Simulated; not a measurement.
# The crystal structure of NbCu₃Te₄

NbCu₃Te₄, cubic, space group P4̄3m (No. 215); a = 5.783 Å. Cell and atoms were relaxed with LDA.

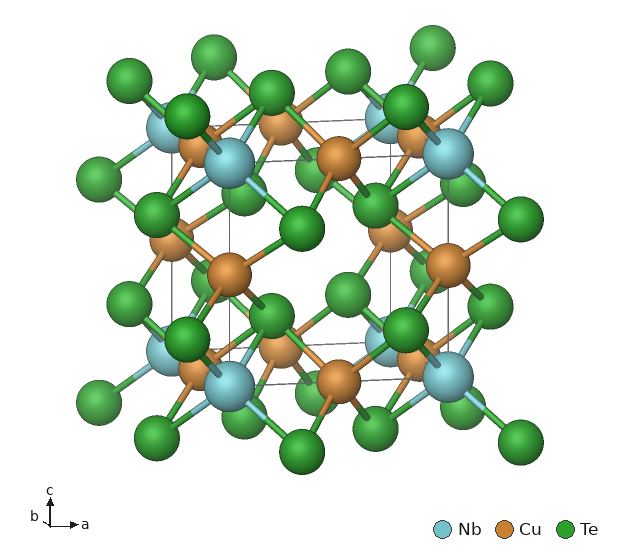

Atoms beyond the cell are drawn where they complete the neighbours of those inside.

**How many Te atoms surround each Nb, and how are they arranged?** Four Te, at the corners of a regular tetrahedron, 2.63 Å away.

**By how many Te atoms is Cu surrounded, and in which shape?** Four Te, at the corners of a tetrahedron, 2.55 Å away.

**And seen from Te: to which atoms is it bound?** To three Cu and one Nb.

The run says nothing on whether this crystal structure is the stable one.

Run time: 72 s on 1 thread of Intel Xeon Platinum 8488C (Sapphire Rapids), shared host (cell relaxation, LDA, NbCu3Te4, 8 atoms, k-mesh 5×5×5, cutoff 420 eV).
